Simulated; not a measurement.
# NaVF₃: crystal structure

NaVF₃ in the cubic space group Pm3̄m; a = 4.039 Å. The picture shows the structure after relaxing cell and atoms with PBEsol.

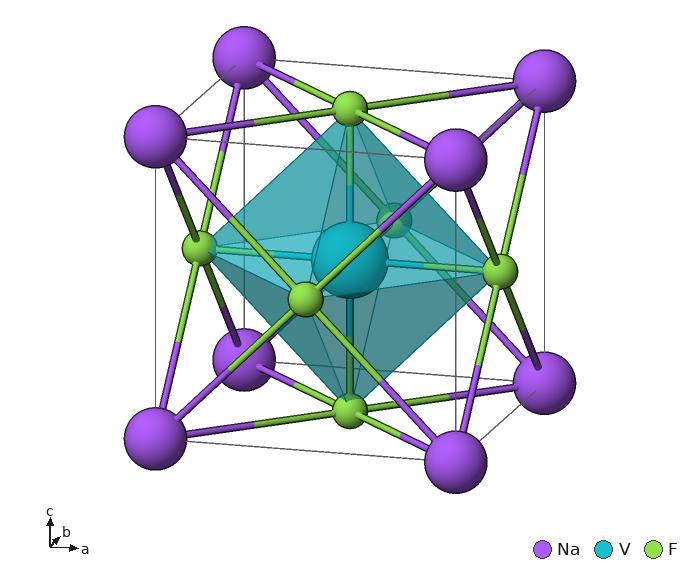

The V atoms sit inside the shaded polyhedra. Thin lines mark the conventional cell.

Each Na has twelve F neighbours, 2.86 Å away, at the corners of a regular cuboctahedron. Around each V lie six F, at the corners of a regular octahedron, 2.02 Å away. The NaF₁₂ cuboctahedra share faces and corners with one another. The VF₆ octahedra share corners with one another. Each F is bound to four Na and two V. Taken together, the bonds run through the whole crystal in three dimensions.

With 1 formula unit in a cell of 65.9 Å³ the density is 3.30 g/cm³. The run says nothing on whether this crystal structure is the stable one.

Cost of the run (cell relaxation, PBEsol, spin-polarised, NaVF3, 10 atoms, k-mesh 12×12×12, cutoff 420 eV): 33 s of wall time on 4 threads of Arm Neoverse V2, shared host.
